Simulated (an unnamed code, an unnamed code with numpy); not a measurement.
# Band extrema and thermoelectric coefficients of CdF2, part 2 of 3

Aim: where do the bands of CdF2 have their extrema, how heavy are electrons and holes, and what Seebeck coefficient follows?

unnamed code; DFT LDA, scalar-relativistic, plane waves, PAW; PAW set soft_1.

So far, gap on the ground-state mesh (eV): step 2 (a first look on a coarse mesh) 2.83; step 3 (relaxing cell and atoms, k-mesh 8×8×8, smearing width 0.02 eV) 2.99. The relaxed cell has a = 5.298 Å (conventional setting).

### Step 5. Band mesh and path

A mesh of 14×14×14 points at fixed density shows where the extrema lie and feeds the interpolation.

Contents of input.yaml:

```yaml
crystal:
  lattice:
    - [0.0, 2.6489442907, 2.6489442907]
    - [2.6489442907, 0.0, 2.6489442907]
    - [2.6489442907, 2.6489442907, 0.0]
  atoms:
    - { symbol: Cd, position: [0.0, 0.0, 0.0] }
    - { symbol: F, position: [0.25, 0.25, 0.25] }
    - { symbol: F, position: [0.75, 0.75, 0.75] }
kpoints:
  mp_grid: { grid: [8, 8, 8] }
  band_path:
    path:
      - [[0.0, 0.0, 0.0], [0.5, 0.0, 0.5], [0.625, 0.25, 0.625]]
      - [[0.375, 0.375, 0.75], [0.0, 0.0, 0.0], [0.5, 0.5, 0.5], [0.5, 0.25, 0.75], [0.5, 0.0, 0.5]]
    npoints: 8
hamiltonian:
  xc: lda
  pseudopotentials: { kind: paw, paw: { folder: soft_1 }, xc_functional: pbe }
scf:
  occupations: { method: gaussian, width: 0.01 }
  n_extra_bands: 9
output:
  eigenvalues: true
  boltztrap: { nscf_kmesh: [14, 14, 14] }
checkpoint:
  read: start.run
  write: ck
  compress: false
  write_wavefunctions: false
  write_every: 100000
```

On the command line:

```
dft run input.yaml --threads 4 --pin off --max-ram 10240MiB --backend cpu --events-out ev --progress --plain --runs-dir out
```

Numbers of over 12 decimals in the logs are rounded to 6 here.

The log of the run:

```text
[...]
Crystal: 3 atoms, lattice volume = 37.175 Å³
Basis set: ecut = 420 eV, 725 PW (Γ)
Bands: 26, of which v1, the nominal top of the filled ones, is band 17 counted from 1 (16 counted from 0)
Symmetry: 48 space group operations
[...]
k-points: 29 of 512
[...]
Stability of the state it starts from, as read at its close in the unpolarized treatment: not read negative (Ritz values of 1 − χ₀K, real part plus size of imaginary part, from 1.1 to 2.4, by its mixing steps under the symmetry group of the SCF that read it)
[...]
SCF iter   1: F=—  HF=-9706.414109 eV  |F-HF|=—  |Δ(HF+E_count)|=         —  Δρ=1.63e-7  dr2=3.06e-12  ethr=1.42e-8  ⟨swp⟩=3.0  Hψ=5342  notcnv=0
eigensolver tolerance schedule: the retry pair's looser diagonalisation over-reported the residual by 1584360.50 of it (diagonalisation noise at an unbounded share of the residual, at the tolerance the schedule requests for it); recorded, not acted on — ethr = c·dr2/N_el stays at c = 1.0e-1
[...]
SCF iter   2: F=-9706.414109 eV  HF=-9706.414109 eV  |F-HF|=5.46e-12  |Δ(HF+E_count)|=  4.00e-11  Δρ=1.97e-7  dr2=6.83e-12  ethr=1.00e-12  ⟨swp⟩=3.7  Hψ=2053  notcnv=0
SCF 1 converged in 2 iterations: F = -9706.414109 eV  dr2 = 6.83e-12
[...]
NSCF: frozen V_eff on 50 k-points
[...]
SCF converged after 2 iterations
Free energy (F): -9706.414109 eV
[...]
Internal energy: -9706.414109 eV  (E = F + TS)
E sigma→0 (E₀):  -9706.414109 eV
Fermi energy:    8.285157 eV
[...]
--- Band table (eV; the first three rows and the last of 29) ---
  k-point 0: bands = [... 13 lower, 5.6372, 6.3852, 6.3852, 6.3852, 9.7795, 19.3227, 19.3227, 19.3227, ... 5 higher]
  k-point 1: bands = [... 13 lower, 5.5438, 6.2312, 6.3764, 6.3764, 10.3940, 18.5970, 19.5788, 19.5788, ... 5 higher]
  k-point 2: bands = [... 13 lower, 5.2524, 5.6229, 6.3901, 6.3901, 11.7611, 17.4212, 20.2460, 20.2460, ... 5 higher]
  k-point 28: bands = [... 13 lower, 5.1271, 5.1271, 6.0473, 6.7908, 15.0257, 17.9862, 18.5376, 18.5376, ... 5 higher]
```

The job ended after 1.5 s (4 threads of Arm Neoverse V1, shared host; peak memory 0.29 GiB).

Electronic bands along the path, in eV, zero at the Fermi level of the run; v1 is the highest filled band, c1 the lowest empty one:

```csv
point,v4,v3,v2,v1,c1
Γ,-2.65,-1.90,-1.90,-1.90,1.49
X,-4.65,-2.13,-1.59,-1.59,6.66
U,-3.92,-2.60,-1.91,-1.69,6.62
jump to K,-3.92,-2.60,-1.91,-1.69,6.62
Γ,-2.65,-1.90,-1.90,-1.90,1.49
L,-3.60,-3.60,-1.84,-1.84,5.83
W,-3.16,-3.16,-2.24,-1.49,6.74
X,-4.65,-2.13,-1.59,-1.59,6.66
```

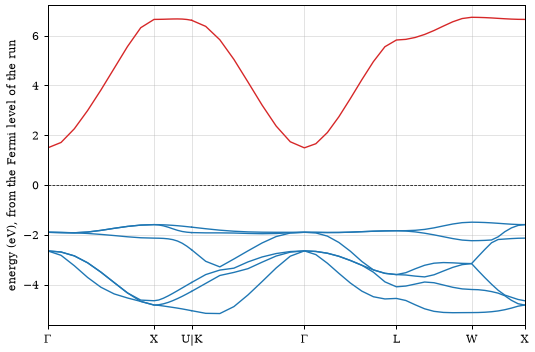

Electronic bands along the path; lines of filled and empty bands in two colours.

The path shows an indirect gap of 2.99 eV (valence top at W, conduction bottom at Γ). The least direct gap is 3.39 eV.

### Step 6. Locating the extrema

An extremum need not lie on a mesh point. Small steps around each candidate give slope and curvature, and a Newton step moves towards the true extremum.

input.yaml, the sections that differ from step 5:

```yaml
kpoints:
  mp_grid: { grid: [8, 8, 8] }
output:
  eigenvalues: true
  eigenstates:
    kpoints:
      - [0.214285714, -0.5, -0.285714286]
      - [0.214285714, -0.469070521, -0.254784807]
      - [0.245215193, -0.5, -0.254784807]
      - [0.245215193, -0.469070521, -0.285714286]
      - [0.236156158, -0.478129556, -0.241973397]
      - [0.19241527, -0.478129556, -0.285714286]
      - [0.236156158, -0.456259112, -0.263843842]
      - [0.19241527, -0.5, -0.263843842]
      - [0.258026603, -0.478129556, -0.263843842]
      - [0.214285714, -0.521870444, -0.263843842]
      - [0.214285714, -0.530929479, -0.316643764]
      - [0.183356236, -0.5, -0.316643764]
      - [0.183356236, -0.530929479, -0.285714286]
      - [0.19241527, -0.521870444, -0.329455174]
      - [0.236156158, -0.521870444, -0.285714286]
      - [0.19241527, -0.543740888, -0.30758473]
      - [0.236156158, -0.5, -0.30758473]
      - [0.170544826, -0.521870444, -0.30758473]
      - [0.214285714, -0.478129556, -0.30758473]
# crystal, hamiltonian, scf, checkpoint: as in step 5
```

The log of the run:

```text
[...]
Crystal: 3 atoms, lattice volume = 37.175 Å³
Basis set: ecut = 420 eV, 725 PW (Γ)
Bands: 26, of which v1, the nominal top of the filled ones, is band 17 counted from 1 (16 counted from 0)
Symmetry: 48 space group operations
[...]
k-points: 29 of 512
[...]
SCF iter   2: F=-9706.414109 eV  HF=-9706.414109 eV  |F-HF|=5.46e-12  |Δ(HF+E_count)|=  4.00e-11  Δρ=1.97e-7  dr2=6.83e-12  ethr=1.00e-12  ⟨swp⟩=3.7  Hψ=2053  notcnv=0
SCF 1 converged in 2 iterations: F = -9706.414109 eV  dr2 = 6.83e-12
[...]
SCF converged after 2 iterations
Free energy (F): -9706.414109 eV
[...]
Internal energy: -9706.414109 eV  (E = F + TS)
E sigma→0 (E₀):  -9706.414109 eV
Fermi energy:    8.285157 eV
[...]
--- Band table (eV; the first three rows and the last of 29) ---
  k-point 0: bands = [... 13 lower, 5.6372, 6.3852, 6.3852, 6.3852, 9.7795, 19.3227, 19.3227, 19.3227, ... 5 higher]
  k-point 1: bands = [... 13 lower, 5.5438, 6.2312, 6.3764, 6.3764, 10.3940, 18.5970, 19.5788, 19.5788, ... 5 higher]
  k-point 2: bands = [... 13 lower, 5.2524, 5.6229, 6.3901, 6.3901, 11.7611, 17.4212, 20.2460, 20.2460, ... 5 higher]
  k-point 28: bands = [... 13 lower, 5.1271, 5.1271, 6.0473, 6.7908, 15.0257, 17.9862, 18.5376, 18.5376, ... 5 higher]
```

Wall time 0.68 s (4 threads); peak memory 0.29 GiB; 1.9 s of CPU time.

### Step 7. Search between mesh points

input.yaml, the sections that differ from step 6:

```yaml
output:
  eigenvalues: true
  eigenstates:
    kpoints:
      - [0.251815515, -0.5, -0.248184485]
      - [0.251815515, -0.489690174, -0.237874659]
      - [0.262125341, -0.5, -0.237874659]
      - [0.262125341, -0.489690174, -0.248184485]
      - [0.259105663, -0.492709852, -0.233604189]
      - [0.244525367, -0.492709852, -0.248184485]
      - [0.259105663, -0.485419704, -0.240894337]
      - [0.244525367, -0.5, -0.240894337]
      - [0.266395811, -0.492709852, -0.240894337]
      - [0.251815515, -0.507290148, -0.240894337]
      - [0.251815515, -0.510309826, -0.258494311]
      - [0.241505689, -0.5, -0.258494311]
      - [0.241505689, -0.510309826, -0.248184485]
      - [0.244525367, -0.507290148, -0.262764781]
      - [0.259105663, -0.507290148, -0.248184485]
      - [0.244525367, -0.514580296, -0.255474633]
      - [0.259105663, -0.5, -0.255474633]
      - [0.237235219, -0.507290148, -0.255474633]
      - [0.251815515, -0.492709852, -0.255474633]
# crystal, kpoints, hamiltonian, scf, checkpoint: as in step 6
```

The log of the run:

```text
[...]
Crystal: 3 atoms, lattice volume = 37.175 Å³
Basis set: ecut = 420 eV, 725 PW (Γ)
Bands: 26, of which v1, the nominal top of the filled ones, is band 17 counted from 1 (16 counted from 0)
Symmetry: 48 space group operations
[...]
k-points: 29 of 512
[...]
--- Band table (eV; the first three rows and the last of 29) ---
  k-point 0: bands = [... 13 lower, 5.6372, 6.3852, 6.3852, 6.3852, 9.7795, 19.3227, 19.3227, 19.3227, ... 5 higher]
  k-point 1: bands = [... 13 lower, 5.5438, 6.2312, 6.3764, 6.3764, 10.3940, 18.5970, 19.5788, 19.5788, ... 5 higher]
  k-point 2: bands = [... 13 lower, 5.2524, 5.6229, 6.3901, 6.3901, 11.7611, 17.4212, 20.2460, 20.2460, ... 5 higher]
  k-point 28: bands = [... 13 lower, 5.1271, 5.1271, 6.0473, 6.7908, 15.0257, 17.9862, 18.5376, 18.5376, ... 5 higher]
[key lines of the parts left out:]
SCF converged after 2 iterations
Free energy (F): -9706.414109 eV
Fermi energy:    8.285157 eV
```

The job ended after 0.69 s (4 threads; peak memory 0.29 GiB).

### Step 8. Curvature at the band edges

The curvature is taken from levels at small steps around each extremum, in 13 directions and at two step lengths.

input.yaml, the sections that differ from step 7:

```yaml
output:
  eigenvalues: true
  eigenstates:
    kpoints:
      - [0.0, 0.0, 0.0]
      - [0.0, 0.003372741, 0.003372741]
      - [0.003372741, 0.0, 0.003372741]
      - [0.003372741, 0.003372741, 0.0]
      - [0.002384888, 0.002384888, 0.004769776]
      - [-0.002384888, 0.002384888, 0.0]
      - [0.002384888, 0.004769776, 0.002384888]
      - [-0.002384888, 0.0, 0.002384888]
      [... 151 more points cut here ...]
# crystal, kpoints, hamiltonian, scf, checkpoint: as in step 7
```

The log of the run:

```text
[...]
Crystal: 3 atoms, lattice volume = 37.175 Å³
Basis set: ecut = 420 eV, 725 PW (Γ)
Bands: 26, of which v1, the nominal top of the filled ones, is band 17 counted from 1 (16 counted from 0)
Symmetry: 48 space group operations
[...]
k-points: 29 of 512
[...]
SCF iter   2: F=-9706.414109 eV  HF=-9706.414109 eV  |F-HF|=5.46e-12  |Δ(HF+E_count)|=  4.00e-11  Δρ=1.97e-7  dr2=6.83e-12  ethr=1.00e-12  ⟨swp⟩=3.7  Hψ=2053  notcnv=0
SCF 1 converged in 2 iterations: F = -9706.414109 eV  dr2 = 6.83e-12
[...]
SCF converged after 2 iterations
Free energy (F): -9706.414109 eV
[...]
Internal energy: -9706.414109 eV  (E = F + TS)
E sigma→0 (E₀):  -9706.414109 eV
Fermi energy:    8.285157 eV
[...]
--- Band table (eV; the first three rows and the last of 29) ---
  k-point 0: bands = [... 13 lower, 5.6372, 6.3852, 6.3852, 6.3852, 9.7795, 19.3227, 19.3227, 19.3227, ... 5 higher]
  k-point 1: bands = [... 13 lower, 5.5438, 6.2312, 6.3764, 6.3764, 10.3940, 18.5970, 19.5788, 19.5788, ... 5 higher]
  k-point 2: bands = [... 13 lower, 5.2524, 5.6229, 6.3901, 6.3901, 11.7611, 17.4212, 20.2460, 20.2460, ... 5 higher]
  k-point 28: bands = [... 13 lower, 5.1271, 5.1271, 6.0473, 6.7908, 15.0257, 17.9862, 18.5376, 18.5376, ... 5 higher]
```

It took 2.1 s on 4 threads; peak memory 0.31 GiB.

This step gave:

```yaml
gap: 2.989 eV
least_direct_gap_at_the_extrema: 3.394 eV
```

Principal masses from central differences at 0.008 and 0.03 1/Å; none where several bands meet, where no mass tensor could be fitted or where the gap at the point is too small for a parabola. Band extrema:

```csv
band,point,k1,k2,k3,valleys in the zone,degeneracy,E - E_VBM (eV),direct gap there (eV),m1 (m_e),m2 (m_e),m3 (m_e),DOS mass of one valley (m_e),conductivity mass (m_e),non-parabolicity (1/eV)
conduction,Γ,0,0,0,1,1,2.989,3.394,0.369,0.369,0.369,0.369,0.369,-
valence,W,0.25,-0.5,-0.25,6,1,0,8.235,2.17,2.17,6.45,3.12,2.78,-
valence,Γ,0,0,0,1,3,-0.4055,3.394,-,-,-,-,-,-
```

Cartesian directions of the cell. Directional masses, by row:

```csv
band,point,branch from the edge,offset from the edge (eV),m along 100 (m_e),m along 010 (m_e),m along 001 (m_e),m along 110 (m_e),m along 101 (m_e),m along 011 (m_e),m along 111 (m_e)
conduction,Γ,1,0,0.369,0.369,0.369,0.369,0.369,0.369,0.369
valence,W,1,0,2.17,6.47,2.17,3.24,2.17,3.25,2.78
valence,Γ,1,0,16.7,16.7,16.7,-,-,-,16
valence,Γ,2,0,5.69,5.69,5.69,5.44,5.44,5.44,16
valence,Γ,3,0,5.69,5.69,5.69,4.35,4.35,4.35,3.36
```

Band alignment, in eV, zero at the valence-band maximum:

```csv
,energy (eV)
conduction Γ,2.99
valence W,0.00
valence Γ,-0.41
valence Γ,-0.41
valence Γ,-0.41
```

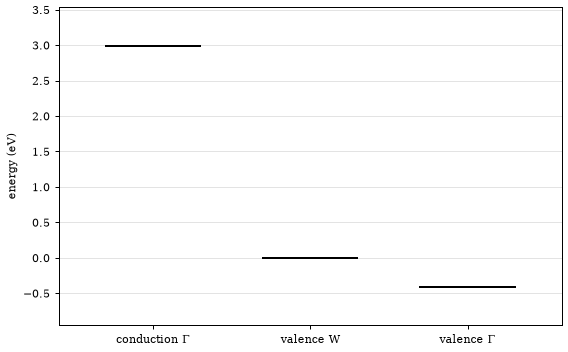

Band alignment.

The refined gap is 2.989 eV, within a few meV of the value on the ground-state mesh.

### Step 9. Boltzmann transport at constant relaxation time

Boltzmann transport with one relaxation time: doping only moves the chemical potential, and τ drops out of the Seebeck and Hall coefficients.

This step: DFT LDA, scalar-relativistic, plane waves, PAW; PAW set soft_1 (unnamed code with numpy post-processing).

This step gave:

```
hole density-of-states mass at 300 K     : 11.2 m_e, all valleys
electron density-of-states mass at 300 K : 0.37 m_e, all valleys; rough where light
gap used                                 : 2.989 eV
```

(Part 2 of 3 ends here.)

[Launcher and loader lines and one remark on files are left out of these logs.]

[Logs are printed without paths, hosts, clocks, repeated set-up lines and the standing remarks that a program may print on its own settings, such as how far it seeks lower states.]

[Hosts, paths, dates, database ids (printed as entryN), source tags and the programs' standing remarks are cut or masked in the printed files.]
